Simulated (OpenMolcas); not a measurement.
Run report: Ca, multiconfigurational calculation

Ca. Computed at this level: state-averaged SS-CASPT2, IPEA shift 0.25, imaginary shift 0.1 hartree, closed shells 2s 2p 3s 3p correlated, active space 2 electrons in the shells 3d 4s 4p, basis ANO-RCC-VQZP, DKH2 scalar Hamiltonian, spin-orbit coupling by RASSI with atomic mean-field integrals (OpenMolcas).

## The input
```
&GATEWAY
Coord
1

Ca 0.0 0.0 0.0
Basis=ANO-RCC-VQZP
Group=XYZ
NoMove
AngMom=0.0 0.0 0.0
AMFI
&SEWARD
&RASSCF
FileOrb=start.orb
Symmetry=1
Spin=3
nActEl=2 0 0
Inactive=3 6
Ras2=6 3
CIRoot=18 18 1
SDav=18
CIMx=300
Iter=120 100
PrWF=0.3
OrbListing=Nothing
MaxOrb=0
Atom
>>> COPY $Project.JobIph JOB001
&RASSCF
FileOrb=start.orb
Symmetry=1
Spin=1
nActEl=2 0 0
Inactive=3 6
Ras2=6 3
CIRoot=12 12 1
SDav=27
CIMx=300
Iter=120 100
PrWF=0.3
OrbListing=Nothing
MaxOrb=0
Atom
>>> COPY $Project.JobIph JOB002
&RASSCF
FileOrb=start.orb
Symmetry=2
Spin=3
nActEl=2 0 0
Inactive=3 6
Ras2=6 3
CIRoot=18 18 1
SDav=18
CIMx=300
Iter=120 100
PrWF=0.3
OrbListing=Nothing
MaxOrb=0
Atom
>>> COPY $Project.JobIph JOB003
&RASSCF
FileOrb=start.orb
Symmetry=2
Spin=1
nActEl=2 0 0
Inactive=3 6
Ras2=6 3
CIRoot=8 8 1
SDav=18
CIMx=300
Iter=120 100
PrWF=0.3
OrbListing=Nothing
MaxOrb=0
Atom
>>> COPY $Project.JobIph JOB004
&RASSI
NrOfJobIphs=4 8 12 18 8
1 2 3 4 5 6 7 8
1 2 3 4 5 6 7 8 9 10 11 12
1 2 3 4 5 6 7 8 9 10 11 12 13 14 15 16 17 18
1 2 3 4 5 6 7 8
IphNames
JOB001
JOB002
JOB003
JOB004
EJob
SpinOrbit
DIPRint=1.0
SOCoupling=1000.0
Subsets=2
MEES
Property=10
'ANGMOM' 1 'ANGMOM' 2 'ANGMOM' 3 'MLTPL  1' 1 'MLTPL  1' 2 'MLTPL  1' 3
'AMFI' 1 'AMFI' 2 'AMFI' 3 'MLTPL  2' 6
SOProperty=3
'ANGMOM' 1 'ANGMOM' 2 'ANGMOM' 3
>>> COPY JOB001 $Project.JobIph
&CASPT2
Multistate=8 1 2 3 4 5 6 7 8
Frozen=1 0
IPEA=0.25
Imaginary=0.1
MaxIter=60
WThr=0.0 0.3 0.05
PrWF=0.5
NoMix
>>> COPY JOB002 $Project.JobIph
&CASPT2
Multistate=12 1 2 3 4 5 6 7 8 9 10 11 12
Frozen=1 0
IPEA=0.25
Imaginary=0.1
MaxIter=60
WThr=0.0 0.3 0.05
PrWF=0.5
NoMix
>>> COPY JOB003 $Project.JobIph
&CASPT2
Multistate=18 1 2 3 4 5 6 7 8 9 10 11 12 13 14 15 16 17 18
Frozen=1 0
IPEA=0.25
Imaginary=0.1
MaxIter=60
WThr=0.0 0.3 0.05
PrWF=0.5
NoMix
>>> COPY JOB004 $Project.JobIph
&CASPT2
Multistate=8 1 2 3 4 5 6 7 8
Frozen=1 0
IPEA=0.25
Imaginary=0.1
MaxIter=60
WThr=0.0 0.3 0.05
PrWF=0.5
NoMix
```

The file start.orb holds starting orbitals from an earlier step. A driver script formed the levels outside the program, from RASSI's spin-orbit matrix and the CASPT2 energies (for multi-state variants, the effective Hamiltonian), averaged over the components of each term or state. The log and the time are those of the CASPT2 step.

## The program's output (extracts)
```
--- CASPT2 ---
Orbital specifications:
      -----------------------

      Symmetry species                           1   2
                                                ag  au
      Frozen orbitals                            1   0
      Inactive orbitals                          2   6
      Active orbitals                            6   3
      Secondary orbitals                        22  23
      Deleted orbitals                           0   0
      Number of basis functions                 31  32
Type of calculation                        MS-CASPT2
      Fock operator                              state-specific
      IPEA shift                                 0.25
      Real shift                                 0.00
      Imaginary shift                            0.10
      The input orbitals will be transformed to quasi-canonical
Reference energy:        -679.5296990761
      E2 (Non-variational):      -0.3176066352
      Shift correction:          -0.0002027997
      E2 (Variational):          -0.3178094349
      Total energy:            -679.8475085110
      Residual norm:              0.0000002319
      Reference weight:           0.94000
      Contributions to the CASPT2 correlation energy
      Active & Virtual Only:         -0.0035607996
      One Inactive Excited:          -0.0363457645
      Two Inactive Excited:          -0.2777000712
Reference energy:        -679.5296990761
      E2 (Non-variational):      -0.3176076006
      Shift correction:          -0.0002028363
      E2 (Variational):          -0.3178104369
      Total energy:            -679.8475095131
      Residual norm:              0.0000002348
      Reference weight:           0.94000
      Contributions to the CASPT2 correlation energy
      Active & Virtual Only:         -0.0035609050
      One Inactive Excited:          -0.0363465000
      Two Inactive Excited:          -0.2777001956
::    CASPT2 Root  1     Total energy:   -679.84750851
::    CASPT2 Root  2     Total energy:   -679.84750951
::    CASPT2 Root  3     Total energy:   -679.84750842
::    CASPT2 Root  4     Total energy:   -679.84750912
::    CASPT2 Root  5     Total energy:   -679.84750845
::    CASPT2 Root  6     Total energy:   -679.78605230
::    CASPT2 Root  7     Total energy:   -679.78605229
::    CASPT2 Root  8     Total energy:   -679.78605229
::    MS-CASPT2 Root  1     Total energy:   -679.84750977
::    MS-CASPT2 Root  2     Total energy:   -679.84750954
::    MS-CASPT2 Root  3     Total energy:   -679.84750861
::    MS-CASPT2 Root  4     Total energy:   -679.84750825
::    MS-CASPT2 Root  5     Total energy:   -679.84750785
::    MS-CASPT2 Root  6     Total energy:   -679.78605230
::    MS-CASPT2 Root  7     Total energy:   -679.78605229
::    MS-CASPT2 Root  8     Total energy:   -679.78605229
--- CASPT2 ---
Orbital specifications:
      -----------------------

      Symmetry species                           1   2
                                                ag  au
      Frozen orbitals                            1   0
      Inactive orbitals                          2   6
      Active orbitals                            6   3
      Secondary orbitals                        22  23
      Deleted orbitals                           0   0
      Number of basis functions                 31  32
Type of calculation                        MS-CASPT2
      Fock operator                              state-specific
      IPEA shift                                 0.25
      Real shift                                 0.00
      Imaginary shift                            0.10
      The input orbitals will be transformed to quasi-canonical
Reference energy:        -679.6524600114
      E2 (Non-variational):      -0.3101821122
      Shift correction:          -0.0002284165
      E2 (Variational):          -0.3104105287
      Total energy:            -679.9628705401
      Residual norm:              0.0000000172
      Reference weight:           0.94134
      Contributions to the CASPT2 correlation energy
      Active & Virtual Only:         -0.0024223635
      One Inactive Excited:          -0.0238710090
      Two Inactive Excited:          -0.2838887397
Reference energy:        -679.5327268675
      E2 (Non-variational):      -0.3098861334
      Shift correction:          -0.0003418928
      E2 (Variational):          -0.3102280262
      Total energy:            -679.8429548937
      Residual norm:              0.0000002465
      Reference weight:           0.93999
      Contributions to the CASPT2 correlation energy
      Active & Virtual Only:         -0.0041781843
      One Inactive Excited:          -0.0253180974
      Two Inactive Excited:          -0.2803898517
::    CASPT2 Root  1     Total energy:   -679.96287054
::    CASPT2 Root  2     Total energy:   -679.84295489
::    CASPT2 Root  3     Total energy:   -679.84294783
::    CASPT2 Root  4     Total energy:   -679.84294492
::    CASPT2 Root  5     Total energy:   -679.84294978
::    CASPT2 Root  6     Total energy:   -679.84294172
::    CASPT2 Root  7     Total energy:   -679.76604028
::    CASPT2 Root  8     Total energy:   -679.76275514
::    CASPT2 Root  9     Total energy:   -679.76274045
::    CASPT2 Root 10     Total energy:   -679.76276647
::    CASPT2 Root 11     Total energy:   -679.76275881
::    CASPT2 Root 12     Total energy:   -679.76267926
::    MS-CASPT2 Root  1     Total energy:   -679.96333391
::    MS-CASPT2 Root  2     Total energy:   -679.84414307
::    MS-CASPT2 Root  3     Total energy:   -679.84407955
::    MS-CASPT2 Root  4     Total energy:   -679.84402315
::    MS-CASPT2 Root  5     Total energy:   -679.84400285
::    MS-CASPT2 Root  6     Total energy:   -679.84384154
::    MS-CASPT2 Root  7     Total energy:   -679.76557826
::    MS-CASPT2 Root  8     Total energy:   -679.76186528
::    MS-CASPT2 Root  9     Total energy:   -679.76178734
::    MS-CASPT2 Root 10     Total energy:   -679.76167813
::    MS-CASPT2 Root 11     Total energy:   -679.76161560
::    MS-CASPT2 Root 12     Total energy:   -679.76140141
--- CASPT2 ---
Orbital specifications:
      -----------------------

      Symmetry species                           1   2
                                                ag  au
      Frozen orbitals                            1   0
      Inactive orbitals                          2   6
      Active orbitals                            6   3
      Secondary orbitals                        22  23
      Deleted orbitals                           0   0
      Number of basis functions                 31  32
Type of calculation                        MS-CASPT2
      Fock operator                              state-specific
      IPEA shift                                 0.25
      Real shift                                 0.00
      Imaginary shift                            0.10
      The input orbitals will be transformed to quasi-canonical
Reference energy:        -679.5882333066
      E2 (Non-variational):      -0.3067296417
      Shift correction:          -0.0004091651
      E2 (Variational):          -0.3071388068
      Total energy:            -679.8953721134
      Residual norm:              0.0000007127
      Reference weight:           0.93913
      Contributions to the CASPT2 correlation energy
      Active & Virtual Only:         -0.0032975997
      One Inactive Excited:          -0.0198617384
      Two Inactive Excited:          -0.2835703036
Reference energy:        -679.5882333066
      E2 (Non-variational):      -0.3067294959
      Shift correction:          -0.0004091611
      E2 (Variational):          -0.3071386569
      Total energy:            -679.8953719635
      Residual norm:              0.0000007127
      Reference weight:           0.93913
      Contributions to the CASPT2 correlation energy
      Active & Virtual Only:         -0.0032975931
      One Inactive Excited:          -0.0198616001
      Two Inactive Excited:          -0.2835703026
::    CASPT2 Root  1     Total energy:   -679.89537211
::    CASPT2 Root  2     Total energy:   -679.89537196
::    CASPT2 Root  3     Total energy:   -679.89537171
::    CASPT2 Root  4     Total energy:   -679.77818619
::    CASPT2 Root  5     Total energy:   -679.77827914
::    CASPT2 Root  6     Total energy:   -679.77836887
::    CASPT2 Root  7     Total energy:   -679.77847380
::    CASPT2 Root  8     Total energy:   -679.77848647
::    CASPT2 Root  9     Total energy:   -679.77815542
::    CASPT2 Root 10     Total energy:   -679.77830404
::    CASPT2 Root 11     Total energy:   -679.75523490
::    CASPT2 Root 12     Total energy:   -679.75523437
::    CASPT2 Root 13     Total energy:   -679.75522562
::    CASPT2 Root 14     Total energy:   -679.75521977
::    CASPT2 Root 15     Total energy:   -679.75522236
::    CASPT2 Root 16     Total energy:   -679.75450046
::    CASPT2 Root 17     Total energy:   -679.75450017
::    CASPT2 Root 18     Total energy:   -679.75450047
::    MS-CASPT2 Root  1     Total energy:   -679.89539219
::    MS-CASPT2 Root  2     Total energy:   -679.89539204
::    MS-CASPT2 Root  3     Total energy:   -679.89539176
::    MS-CASPT2 Root  4     Total energy:   -679.77853342
::    MS-CASPT2 Root  5     Total energy:   -679.77850858
::    MS-CASPT2 Root  6     Total energy:   -679.77838880
::    MS-CASPT2 Root  7     Total energy:   -679.77831619
::    MS-CASPT2 Root  8     Total energy:   -679.77819743
::    MS-CASPT2 Root  9     Total energy:   -679.77818822
::    MS-CASPT2 Root 10     Total energy:   -679.77813983
::    MS-CASPT2 Root 11     Total energy:   -679.75524065
::    MS-CASPT2 Root 12     Total energy:   -679.75523503
--- CASPT2 ---
Orbital specifications:
      -----------------------

      Symmetry species                           1   2
                                                ag  au
      Frozen orbitals                            1   0
      Inactive orbitals                          2   6
      Active orbitals                            6   3
      Secondary orbitals                        22  23
      Deleted orbitals                           0   0
      Number of basis functions                 31  32
Type of calculation                        MS-CASPT2
      Fock operator                              state-specific
      IPEA shift                                 0.25
      Real shift                                 0.00
      Imaginary shift                            0.10
      The input orbitals will be transformed to quasi-canonical
Reference energy:        -679.5436822810
      E2 (Non-variational):      -0.3125960148
      Shift correction:          -0.0003787586
      E2 (Variational):          -0.3129747734
      Total energy:            -679.8566570544
      Residual norm:              0.0000000662
      Reference weight:           0.93713
      Contributions to the CASPT2 correlation energy
      Active & Virtual Only:         -0.0038835824
      One Inactive Excited:          -0.0259832343
      Two Inactive Excited:          -0.2827291981
Reference energy:        -679.5436822810
      E2 (Non-variational):      -0.3125958271
      Shift correction:          -0.0003787585
      E2 (Variational):          -0.3129745856
      Total energy:            -679.8566568666
      Residual norm:              0.0000000662
      Reference weight:           0.93713
      Contributions to the CASPT2 correlation energy
      Active & Virtual Only:         -0.0038835835
      One Inactive Excited:          -0.0259830481
      Two Inactive Excited:          -0.2827291955
::    CASPT2 Root  1     Total energy:   -679.85665705
::    CASPT2 Root  2     Total energy:   -679.85665687
::    CASPT2 Root  3     Total energy:   -679.85665684
::    CASPT2 Root  4     Total energy:   -679.77482590
::    CASPT2 Root  5     Total energy:   -679.77482819
::    CASPT2 Root  6     Total energy:   -679.77482922
::    CASPT2 Root  7     Total energy:   -679.77482919
::    CASPT2 Root  8     Total energy:   -679.77482596
::    MS-CASPT2 Root  1     Total energy:   -679.85665705
::    MS-CASPT2 Root  2     Total energy:   -679.85665687
::    MS-CASPT2 Root  3     Total energy:   -679.85665684
::    MS-CASPT2 Root  4     Total energy:   -679.77484041
::    MS-CASPT2 Root  5     Total energy:   -679.77483097
::    MS-CASPT2 Root  6     Total energy:   -679.77482915
::    MS-CASPT2 Root  7     Total energy:   -679.77482790
::    MS-CASPT2 Root  8     Total energy:   -679.77481005
```

## Spin-orbit levels, grouped by J and assigned

| Configuration | Level | E (eV) | LS purity (%) | Landé g |
| --- | --- | --- | --- | --- |
| 4s² | ¹S₀ | 0 | 100 | – |
| 4s 4p | ³P°₀ | 1.830 | 100 | – |
| 4s 4p | ³P°₁ | 1.833 | 100 | 1.501 |
| 4s 4p | ³P°₂ | 1.840 | 100 | 1.501 |
| 4s 4p | ¹P°₁ | 2.890 | 100 | 1.000 |
| 3d 4s | ³D₁ | 3.138 | 100 | 0.499 |
| 3d 4s | ³D₂ | 3.139 | 100 | 1.167 |
| 3d 4s | ³D₃ | 3.140 | 100 | 1.334 |
| 3d 4s | ¹D₂ | 3.263 | 100 | 1.000 |
| 4p² | ³P₀ | 4.802 | 100 | – |
| 4p² | ³P₁ | 4.807 | 100 | 1.501 |
| 4p² | ³P₂ | 4.816 | 100 | 1.501 |
| 3d 4p | ³F°₂ | 5.016 | 100 | 0.666 |
| 3d 4p | ³F°₃ | 5.020 | 100 | 1.084 |
| 3d 4p | ³F°₄ | 5.026 | 100 | 1.251 |
| 3d 4p | ¹D°₂ | 5.117 | 100 | 1.000 |
| 4p² | ¹S₀ | 5.356 | 100 | – |

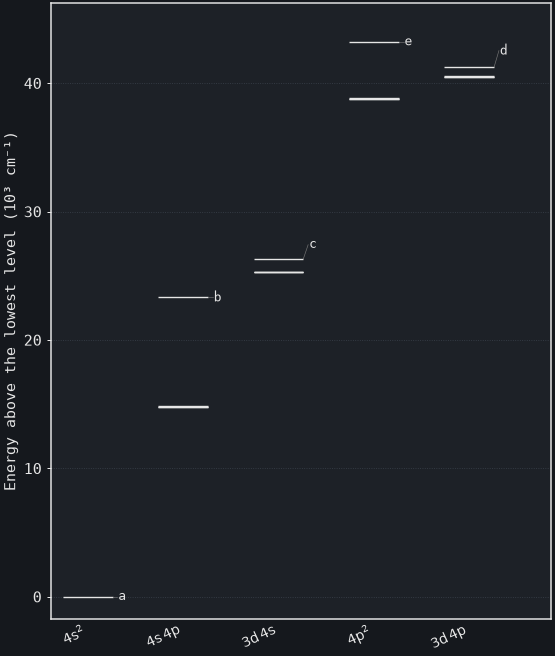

Figure 1. The lowest computed levels of the Ca atom, 5 of them lettered. a: 4s² ¹S₀ at 0; b: 4s 4p ¹P°₁ at 23,300 cm⁻¹; c: 3d 4s ¹D₂ at 26,300 cm⁻¹; d: 3d 4p ¹D°₂ at 41,300 cm⁻¹; e: 4p² ¹S₀ at 43,200 cm⁻¹.

## Summary

| quantity | value |
| --- | --- |
| outcome | converged |
| lowest level | 4s² ¹S₀ |
| first excited level | 4s 4p ³P°₀, 14,759 cm⁻¹ (measured: 15,158) |
| energy of the lowest spin-free term | −679.96287 hartree |
| energy of the lowest spin-orbit level | −679.96287 hartree |
| CASPT2 correlation energy | −0.3104 hartree |
| largest spread among components of a term | 72.7 cm⁻¹ |
| lowest reference weight | 0.932 |
| hardware | 1 CPU thread, shared host |
| wall time | 42 s |

## Remarks

Against measured levels the run misses widely: 3d1 4s1 3D J = 1 comes out at 25,310 cm⁻¹ where 20,335 cm⁻¹ is measured. The components of ³F°, which symmetry makes degenerate, are split by 73 cm⁻¹ in CASPT2. This is an artefact; the levels of such states rest on averages and are uncertain by about as much. The run is of multi-state type; this report uses its single-state energies. Limits: single d shell misplaces d against s configurations; only configurations of the active space are included; spin-free states above about 55,000 cm⁻¹ are left out of the spin-orbit step.
